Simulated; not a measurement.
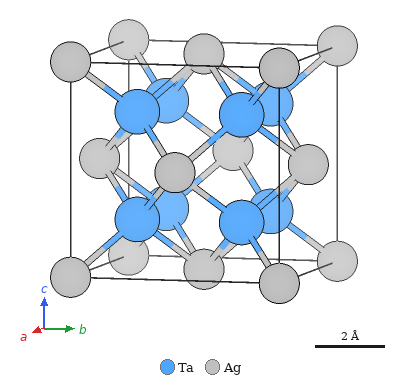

This ball-and-stick model is shown slightly off an axis. One conventional unit cell is framed, with atoms on its boundary repeated. Cell: a = 6.29 Å, b = 6.29 Å, c = 6.29 Å, α = 90.00°, β = 90.00°, γ = 90.00°.

Provenance: a structure type filled with these elements by a generator (whether the compound takes this form wasn't checked). Earlier steps of the study may have refined or changed the cell and positions. It was run through an electronic-structure code as a DFT input.

### Describe the crystal.

Formula: Ta₂Ag. Space group: Fm-3m (No. 225). Lattice: face-centred cubic. The structure is of the kind named antifluorite. Atoms per cell: 12 (8 Ta, 4 Ag). Each Ta is bonded to four Ag in a tetrahedral arrangement at about 2.7 Å. Ag is linked to eight Ta in a cubic arrangement at about 2.7 Å. Not all metal-metal contacts are counted. The bonds build a three-dimensional framework.

Computational set-up: DFT PBE, scalar-relativistic, plane waves, PAW, a kinetic-energy cutoff of 420 eV, k-points about 0.14 Å⁻¹ apart, Gaussian smearing of 0.1 eV, no spin polarisation.

### Is the electronic structure metallic or gapped?

A metal: bands cross the Fermi level.

### List the Bader charges.

Ta +0.72 e; Ag -1.44 e.

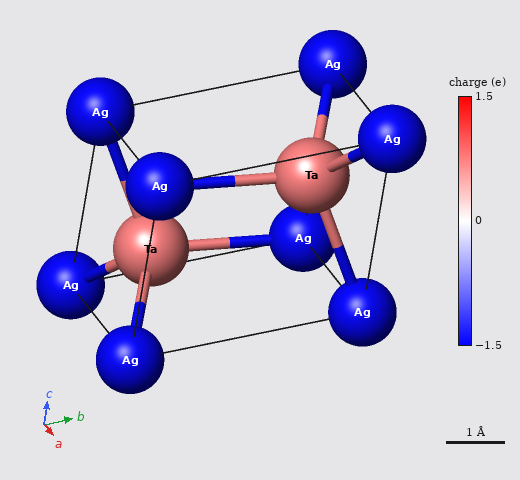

The atoms coloured by those charges. The run's cell of 3 atoms is drawn, so axes and origin can differ from the first picture.

### Does this geometry sit at a stationary point of the energy?

Yes. All forces vanish to within 0.01 eV/Å. The pressure is 0.0 GPa, close to zero.

Time and hardware: the PBE single point behind this (3 atoms in its input) took 43 s on one thread of Arm Neoverse V1, with a peak memory of 0.41 GiB. The command was `dft run input.yaml --threads 1 --pin off --max-ram 2560MiB --backend cpu --events-out ev --progress --plain --runs-dir out`. The host was shared, and the program was a development build.
